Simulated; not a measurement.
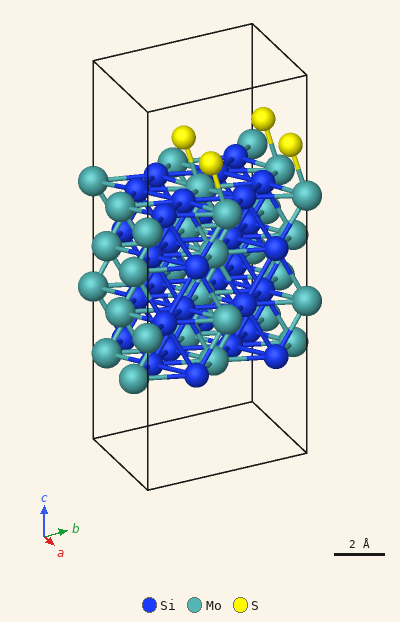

*The structure as given in the input (ball-and-stick view of the 2 × 2 repeat of the cell, with the vacuum cut short, seen slightly off an axis).*

Run report: Mo₄Si₈S, single-point calculation

- system: Mo₄Si₈S (slab, 13 atoms in the cell)
- method: DFT, PBEsol, plane waves, PAW, no spin polarisation

The structure derives from an entry of the Crystallography Open Database. Some settings of this run were made unusual or wrong on purpose.

## The input
```yaml
crystal:
  lattice:
    - [4.5114405025, 0.0, 0.0]
    - [-2.2557202513, 3.9106920066, 0.0]
    - [0.0, 0.0, 25.7671607538]
  atoms:
    - { symbol: Si, position: [0.1649403354, 0.3298806707, 0.3298772449] }
    - { symbol: Si, position: [0.8350596646, 0.6701193293, 0.3298772449] }
    - { symbol: Mo, position: [0.5, 0.0, 0.3298772449] }
    - { symbol: Si, position: [0.6649403354, 0.3298806707, 0.4174196899] }
    - { symbol: Si, position: [0.3350596646, 0.6701193293, 0.4174196899] }
    - { symbol: Mo, position: [0.0, 0.0, 0.4174196899] }
    - { symbol: Si, position: [0.1647593387, 0.3295186774, 0.5058003936] }
    - { symbol: Si, position: [0.8352406613, 0.6704813226, 0.5058003936] }
    - { symbol: Mo, position: [0.5, 0.0, 0.5039821501] }
    - { symbol: Si, position: [0.6626284186, 0.3252568372, 0.5924683901] }
    - { symbol: Si, position: [0.3373715814, 0.6747431628, 0.5924683901] }
    - { symbol: Mo, position: [0.0, 0.0, 0.5887365158] }
    - { symbol: S, position: [0.9126284186, 0.8252568372, 0.6729843012] }
basis:
  ecutwfc: 420
kpoints:
  mp_grid: { grid: [9, 9, 1] }
hamiltonian:
  xc: pbesol
scf:
  occupations: { method: fermi_dirac, width: 1.0 }
  max_iter: 75
output:
  forces: true
  eigenvalues: true
efield:
  axis: 3
  dipole_correction: true
  ramp_width: 0.04
```

Launch command:
```bash
dft run input.yaml --threads 2 --pin off --max-ram 5120MiB --backend cpu --events-out ev --progress --plain --runs-dir out
```

## The program's output
```
band count auto-derived: 118 (N_el = 94.0; filled up to band 47; 60 by the electrons, moments and atoms)
Engine: dft, x86_64-unknown-linux-gnu
Pseudopotentials: kind: paw
Pseudopotential: Si, paw, valence charge 4, recommended cutoff 420 eV (normal), Si.paw
Pseudopotential: Mo, paw, valence charge 14, recommended cutoff 420 eV (normal), Mo.paw
Pseudopotential: S, paw, valence charge 6, recommended cutoff 420 eV (normal), S.paw
Functional definition: PBEsol
  exchange = pbesol_x
  correlation = pbesol_c
Crystal: 13 atoms, lattice volume = 454.606 Å³
Basis set: ecut = 420 eV, 8881 PW (Γ), exchange–correlation on 64×64×360 points (8 copies of the dense FFT grid, shifted against one another)
Bands: 118, of which v1, the nominal top of the filled ones, is band 47 counted from 1 (46 counted from 0)
Symmetry: 2 space group operations
Space group: Cm (ITA 8), of the structure as read, at distance tolerance 7.7e-5 Å
k-points: 25 of 81 (time reversal used)
Non-local potential: Si, projectors of the file, l = 0: 2, l = 1: 2, l = 2: 2
Non-local potential: Mo, projectors of the file, l = 0: 3, l = 1: 2, l = 2: 2, l = 3: 1
Non-local potential: S, projectors of the file, l = 0: 2, l = 1: 2, l = 2: 2
PAW form: soft (Blöchl's): semilocal exchange-correlation on the pseudo side does not see the compensation charge
PAW frozen core: Si, regenerated for the run's functional, and the local potential with it (the file was generated under x = pbe(κ = 0.804, μ = 0.2195149727645171), c = pbe(β = 0.06672455060314922))
PAW frozen core: Mo, regenerated for the run's functional, and the local potential with it (the file was generated under x = pbe(κ = 0.804, μ = 0.2195149727645171), c = pbe(β = 0.06672455060314922))
PAW frozen core: S, regenerated for the run's functional, and the local potential with it (the file was generated under x = pbe(κ = 0.804, μ = 0.2195149727645171), c = pbe(β = 0.06672455060314922))
PAW one-centre angular grid: Si, 110 points (default); XC on 64 Gauss nodes
PAW one-centre angular grid: Mo, 590 points (default); XC on 64 Gauss nodes
PAW one-centre angular grid: S, 110 points (default); XC on 64 Gauss nodes
Initial density: superposition of atomic densities (neutral atoms: chi_scale 0, normalization atom), corrected by the library's trained network
Initial wavefunctions: pseudopotential atomic-orbital guess
Functional: x = pbesol(κ = 0.804, μ = 0.12345679012345678), c = pbesol(β = 0.046)
SCF iter   1: F=—  HF=-25459.877811 eV  |F-HF|=—  |Δ(HF+E_count)|=         —  Δρ=9.15e-3  dr2=1.32e0  ethr=1.77e-3  p=-0.151 e·Å  D=-6.02e-2 V/Å  ΔV_dip=1.55 eV  dr2_dipole=6.17e-2  V_vac-E_F(+/−)=5.71/4.15 eV  ⟨swp⟩=10.1  Hψ=18211  notcnv=0
efield: sawtooth ramp at fractional position 0.9814 (placed from the atoms, in the widest stretch of the axis that holds none; the zero of the levels goes with the place), width 0.0400; the density the first Hamiltonian is built on has a dipole p = -0.151 e·Å; the dipole correction subtracts the counter field D = -6.02e-2 V/Å, which shifts the + side's vacuum level by +1.55 eV against the − side's; the planar-averaged density in the ramp window peaks in size at 2.4e-5 e/Å³
preconditioner: auto → LDOS  [metal: Δε(μ)=0.012 eV  Ē_g=12.925 eV  σ=1.000 eV  W_gap=0.00  n_scr=82 (ndim 8)  ℏωp=13.7 eV  f_vac=0.529  D(μ)=6.84/eV (n_scr^D=30)  β→1.0]
SCF iter   2: F=—  HF=-25459.758940 eV  |F-HF|=—  |Δ(HF+E_count)|=   1.19e-1  Δρ=2.84e-3  dr2=7.48e-2  ethr=1.40e-3  p=-0.091 e·Å  D=-3.64e-2 V/Å  ΔV_dip=0.94 eV  dr2_dipole=5.84e-3  V_vac-E_F(+/−)=5.82/4.88 eV  ⟨swp⟩=1.0  Hψ=3400  notcnv=0
SCF iter   3: F=—  HF=-25459.752898 eV  |F-HF|=—  |Δ(HF+E_count)|=   6.04e-3  Δρ=1.05e-3  dr2=1.71e-2  ethr=7.96e-5  p=-0.080 e·Å  D=-3.18e-2 V/Å  ΔV_dip=0.82 eV  dr2_dipole=1.35e-3  V_vac-E_F(+/−)=5.85/5.03 eV  ⟨swp⟩=2.1  Hψ=4812  notcnv=0
SCF iter   4: F=—  HF=-25459.748466 eV  |F-HF|=—  |Δ(HF+E_count)|=   4.43e-3  Δρ=3.25e-4  dr2=1.39e-3  ethr=1.82e-5  p=-0.074 e·Å  D=-2.93e-2 V/Å  ΔV_dip=0.76 eV  dr2_dipole=2.36e-4  V_vac-E_F(+/−)=5.87/5.12 eV  ⟨swp⟩=2.0  Hψ=4354  notcnv=0
SCF iter   5: F=—  HF=-25459.748640 eV  |F-HF|=—  |Δ(HF+E_count)|=   1.75e-4  Δρ=1.07e-4  dr2=1.23e-4  ethr=1.47e-6  p=-0.071 e·Å  D=-2.81e-2 V/Å  ΔV_dip=0.72 eV  dr2_dipole=3.77e-5  V_vac-E_F(+/−)=5.87/5.15 eV  ⟨swp⟩=3.3  Hψ=5563  notcnv=0
SCF iter   6: F=—  HF=-25459.748714 eV  |F-HF|=—  |Δ(HF+E_count)|=   7.40e-5  Δρ=3.70e-5  dr2=1.66e-5  ethr=1.31e-7  p=-0.068 e·Å  D=-2.72e-2 V/Å  ΔV_dip=0.70 eV  dr2_dipole=9.63e-7  V_vac-E_F(+/−)=5.87/5.17 eV  ⟨swp⟩=4.3  Hψ=6367  notcnv=0
SCF iter   7: F=—  HF=-25459.748988 eV  |F-HF|=—  |Δ(HF+E_count)|=   2.73e-4  Δρ=1.17e-5  dr2=1.76e-6  ethr=1.76e-8  p=-0.068 e·Å  D=-2.71e-2 V/Å  ΔV_dip=0.70 eV  dr2_dipole=1.99e-8  V_vac-E_F(+/−)=5.88/5.18 eV  ⟨swp⟩=4.8  Hψ=6997  notcnv=0
SCF iter   8: F=—  HF=-25459.748987 eV  |F-HF|=—  |Δ(HF+E_count)|=   6.44e-7  Δρ=4.29e-6  dr2=2.52e-7  ethr=1.87e-9  p=-0.068 e·Å  D=-2.72e-2 V/Å  ΔV_dip=0.70 eV  dr2_dipole=6.31e-13  V_vac-E_F(+/−)=5.88/5.18 eV  ⟨swp⟩=5.0  Hψ=7381  notcnv=0
SCF iter   9: F=-25459.748987 eV  HF=-25459.748987 eV  |F-HF|=2.12e-8  |Δ(HF+E_count)|=   1.49e-7  Δρ=1.10e-6  dr2=8.05e-9  ethr=1.06e-10  p=-0.068 e·Å  D=-2.72e-2 V/Å  ΔV_dip=0.70 eV  dr2_dipole=6.03e-11  V_vac-E_F(+/−)=5.88/5.18 eV  ⟨swp⟩=18.4  Hψ=17880  notcnv=0
WARN: efield: at this solve's end the planar-averaged density reaches 7.99e-5 e/Å³ inside the ramp window [0.9426, 0.0602] (bound 1e-5 e/Å³); the window's nearer edge stands 6.95 Å from this solve's nearest atom along the axis. Its work functions, free energy, forces, stress, dipole, levels and responses can be off, and this figure does not tell by how much. A short vacuum, a low `basis.ecutwfc` or `basis.ecutrho_ratio` and negative occupations (`scf.occupations.method`) can put density there. See the manual's quickstart, § The vacuum guard
SCF 1 converged in 9 iterations: F = -25459.748987 eV  dr2 = 8.05e-9
  greatest PAW one-centre occupation: 0.999 electrons in one spin orbital (limit 2), on the Mo atom at site 11 (counted from 0), in its partial waves of l = 0
```

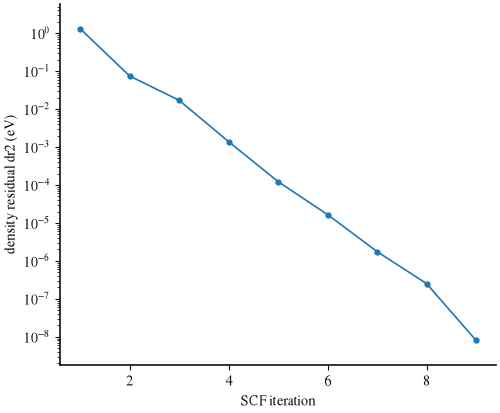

*Convergence of the self-consistent field: density residual dr2 against the SCF iteration.*

The residual falls at every step.

```
SCF converged after 9 iterations
Free energy (F): -25459.748987 eV
Harris-Foulkes:  -25459.748987 eV  (|F-HF|=2.12e-8)
Internal energy: -25436.877544 eV  (E = F + TS)
E sigma→0 (E₀):  -25448.313265 eV
Entropy (-TS):   -22.871443 eV (-1759.342 meV/atom)
Fermi energy:    2.669622 eV
Dipole field:    D = -0.027200 V/Å  (p = -0.068336 e·Å, saw-weighted, corrected)
Work function:   Φ+ = 5.8797 eV (in doubt: plateau slope 1.4e-2 eV/Å)   Φ− = 5.1800 eV (in doubt: plateau slope 1.7e-2 eV/Å)
Levels:          The Fermi level and band energies are counted from a zero that moves with the ramp; work functions are not
Vacuum region:   at the solve's end the planar-averaged density reaches 7.99e-5 e/Å³ inside the ramp window [0.9426, 0.0602] (bound 1e-5 e/Å³)
--- Per-component energies (eV) ---
  E_band       = -1355.030185
  E_kinetic    = 2234.629332
  E_local      = -80693.182334  (includes V_loc(G=0)·N_el)
  E_nonlocal   = 818.336443
  E_hartree    = 39142.998928
  E_xc         = -1275.052290
  E_vxc        = -1391.273854  (∫ρ·V_xc dr)
  E_paw        = -17152.428815  (= ΣΔE_a)
  E_vpaw       = -607.735770  (= ΣTr[D̂ρ^β])
  E_aug_tail   = 0.000168  (compensation charges beyond the density's cutoff)
  E_efield     = 0.000929  (sawtooth field / dipole correction)
  E_vefield    = -1.800683  (∫n·V_field dr)
  E_ewald      = 31486.668463
  E_core_change = 1.151632  (= ΣΔE_core)
  E_smearing   = -22.871443  (= −TS)
  E_closure    = 0.000000  (closes the sum)
  Σ components = -25459.748987   (vs F -25459.748987, Δ=0.00e0)
--- Forces (eV/Å), atoms counted from 1 ---
  atom   1  Si    -0.00000000     0.20343673    -0.72259530
  atom   2  Si     0.00000000    -0.20368176    -0.72277717
  atom   3  Mo    -0.00000000     0.00071763     0.71695746
  atom   4  Si    -0.00000000     0.35731877    -0.39304642
  atom   5  Si     0.00000000    -0.36073206    -0.37322026
  atom   6  Mo    -0.00000000     0.00520079     0.10233432
  atom   7  Si    -0.00000000     0.80570095    -0.56482891
  atom   8  Si     0.00000000    -0.63030816    -0.33351054
  atom   9  Mo     0.00000000    -0.00658649    -0.02585471
  atom  10  Si    -0.00000000     0.44699874     0.63770657
  atom  11  Si     0.00000000    -0.53782576     0.39114094
  atom  12  Mo    -0.00000000     0.32637590     0.17961976
  atom  13  S      0.00000000    -0.40659836     1.10879501
  max |Σ_I F_I| component: 7.21e-4 eV/Å
--- Band table (eV; the first three rows and the last of 25) ---
  k-point 0: bands = ["-57.9696", "-57.9538", "-57.9376", "-57.8681", "-32.3233", "-32.2839", "-32.2422", "-32.2072", "-32.1965", "-32.1821", "-32.1556", "-32.1147", "-32.1050", "-32.0746", "-32.0524", "-32.0239", "-10.6144", "-9.9576", "-9.1232", "-7.7496", "-6.7595", "-3.8852", "-3.6065", "-3.0739", "-3.0347", "-3.0306", "-2.6265", "-2.4413", "-2.3873", "-1.7553", "-1.6881", "-1.6115", "-1.0818", "-0.6322", "-0.5292", "-0.4329", "-0.1250", "-0.0765", "0.1610", "0.3700", "0.4905", "0.9319", "0.9666", "1.0251", "2.2467", "2.7300", "3.1226", "3.2025", "3.3024", "3.4076", "3.8167", "5.0677", "5.6804", "5.7509", "5.7981", "6.0169", "6.0706", "6.1916", "6.2202", "6.2936", "6.3379", "6.3904", "6.4602", "6.4827", "6.6537", "6.9941", "7.0496", "7.2525", "7.3400", "7.4379", "7.6421", "7.8529", "7.8640", "7.9916", "8.2285", "8.7567", "8.8115", "9.0138", "9.6462", "9.7600", "10.0975", "10.2506", "10.7209", "11.4219", "12.0326", "12.0362", "12.2789", "12.6455", "13.4342", "13.5703", "13.8084", "14.4556", "14.5174", "14.5596", "14.8342", "15.0085", "15.2993", "15.3238", "15.8658", "15.8923", "15.9480", "16.0896", "16.5822", "16.6196", "16.8421", "16.9987", "17.0137", "17.1016", "17.1589", "17.2307", "17.3892", "17.4127", "17.4270", "17.5520", "17.5927", "17.6536", "17.8040", "17.8869"]
  k-point 1: bands = ["-57.9696", "-57.9538", "-57.9375", "-57.8681", "-32.3231", "-32.2843", "-32.2423", "-32.2096", "-32.1968", "-32.1833", "-32.1559", "-32.1150", "-32.1053", "-32.0758", "-32.0527", "-32.0239", "-10.4956", "-9.8870", "-9.0439", "-7.6527", "-6.6864", "-4.1714", "-3.8186", "-3.7970", "-3.6658", "-3.1702", "-2.9580", "-2.0602", "-1.7112", "-1.6518", "-1.4199", "-1.0432", "-0.7024", "-0.6751", "-0.4048", "-0.3781", "-0.0793", "0.0000", "0.1597", "0.3585", "0.4780", "0.7437", "0.9199", "1.0854", "2.2619", "2.5722", "2.8524", "3.0099", "3.0159", "3.3656", "3.6872", "4.5622", "4.9073", "5.2414", "5.2850", "5.5189", "5.6891", "6.0296", "6.3454", "6.3571", "6.5265", "6.6192", "6.8445", "6.9564", "7.0544", "7.3495", "7.4170", "7.5620", "7.6176", "7.7799", "7.9388", "8.0351", "8.2234", "8.2462", "8.4751", "8.6024", "9.0394", "9.4979", "9.9789", "10.0447", "10.1379", "10.5381", "10.8955", "11.5498", "12.1276", "12.1634", "12.4017", "12.7439", "12.9557", "13.4511", "13.5067", "14.0991", "14.2684", "14.3309", "14.8504", "15.0747", "15.1118", "15.2194", "15.4490", "15.5697", "15.6201", "15.8709", "15.8809", "16.0939", "16.1526", "16.1861", "16.2725", "16.4216", "16.5781", "16.6711", "16.7686", "16.8479", "17.0792", "17.2046", "17.2241", "17.3027", "17.3567", "17.5050"]
  k-point 2: bands = ["-57.9694", "-57.9537", "-57.9375", "-57.8680", "-32.3229", "-32.2854", "-32.2426", "-32.2155", "-32.1977", "-32.1862", "-32.1567", "-32.1158", "-32.1059", "-32.0790", "-32.0533", "-32.0240", "-10.1734", "-9.6933", "-8.7932", "-7.3702", "-6.5120", "-5.1654", "-4.6816", "-4.4389", "-3.8898", "-3.5491", "-2.7611", "-2.3274", "-1.6111", "-1.0635", "-0.8308", "-0.7707", "-0.3371", "-0.2659", "-0.2240", "-0.1599", "0.0595", "0.2263", "0.2365", "0.3531", "0.4304", "0.6585", "0.7138", "1.1926", "1.9893", "2.2800", "2.5412", "2.6142", "3.1616", "3.2524", "3.3548", "3.7736", "4.4153", "4.5757", "4.6474", "4.9239", "5.0218", "5.6323", "6.3802", "6.5843", "6.8480", "6.9481", "7.1449", "7.3707", "7.4815", "7.5778", "7.7109", "7.7337", "8.1720", "8.3739", "8.4408", "8.6658", "8.8345", "8.9931", "9.2428", "9.5798", "9.8159", "9.9255", "10.3690", "10.5364", "10.7706", "10.9434", "11.4748", "11.5861", "11.9189", "12.4369", "12.5247", "12.6085", "12.9451", "13.1009", "13.2903", "13.4038", "13.5559", "13.7381", "13.8457", "14.1391", "14.3149", "14.3356", "14.6188", "14.6857", "14.8613", "14.9174", "15.1175", "15.2595", "15.3708", "15.5773", "15.6539", "15.7582", "15.7995", "15.9256", "15.9320", "16.1849", "16.2667", "16.4546", "16.4816", "16.5773", "16.8277", "17.0780"]
  k-point 24: bands = ["-57.9568", "-57.9534", "-57.9490", "-57.8689", "-32.3529", "-32.3139", "-32.2506", "-32.2079", "-32.1968", "-32.1955", "-32.1661", "-32.1099", "-32.0879", "-32.0800", "-32.0394", "-32.0107", "-9.7378", "-8.9850", "-7.9380", "-7.0470", "-6.5323", "-6.2585", "-5.9407", "-4.9052", "-3.4019", "-3.2948", "-3.2153", "-2.7281", "-2.2291", "-1.5973", "-1.3368", "-1.0449", "-0.6524", "-0.4058", "-0.2370", "-0.0693", "0.1005", "0.1547", "0.2504", "0.4164", "0.5064", "0.6704", "0.9032", "1.5070", "1.6530", "2.0619", "2.1021", "2.7872", "3.1523", "3.8294", "4.3488", "4.4737", "4.6274", "4.7789", "5.3982", "5.4099", "5.5143", "5.9259", "6.2497", "6.2815", "6.5520", "6.6386", "6.6613", "7.0500", "7.3317", "7.4381", "8.4346", "8.5310", "8.7803", "8.9150", "9.2840", "9.4104", "9.6231", "9.6838", "10.0234", "10.0350", "10.2546", "10.3562", "10.5447", "10.7292", "11.0910", "11.1080", "11.2811", "11.5249", "11.5528", "11.9371", "12.0285", "12.1547", "12.3703", "12.5293", "12.7121", "12.7761", "12.8534", "12.9449", "13.0691", "13.1871", "13.4600", "13.6618", "13.7643", "13.8881", "14.0940", "14.1915", "14.4531", "14.5764", "14.7099", "14.8077", "15.0141", "15.1040", "15.2851", "15.5984", "15.7502", "15.8500", "16.0935", "16.2467", "16.3542", "16.4744", "16.5735", "16.9405"]
```

## Outcome

| quantity | value |
| --- | --- |
| outcome | converged |
| electrons treated | 94 |
| free energy | −25459.7490 eV |
| Fermi energy | 2.670 eV |
| gap on the k-point mesh | none (metallic) |
| largest force (length of the vector) | 1.181 eV/Å |
| hardware | 2 threads of AMD EPYC (Zen 5), 64 GiB of memory available, shared host |
| wall time | 31 s (CPU time 61 s) |
| peak memory | 1.6 GiB |

## Diagnosis

This input holds a deliberate fault: a smearing of electronvolts (`scf.occupations`). So wide a smearing fills empty bands and washes out gaps and moments. The run converged all the same; its numbers are those of the faulty input and shouldn't be used. Warnings of the run: the density in the vacuum is higher than it should be, so vacuum levels may be off.
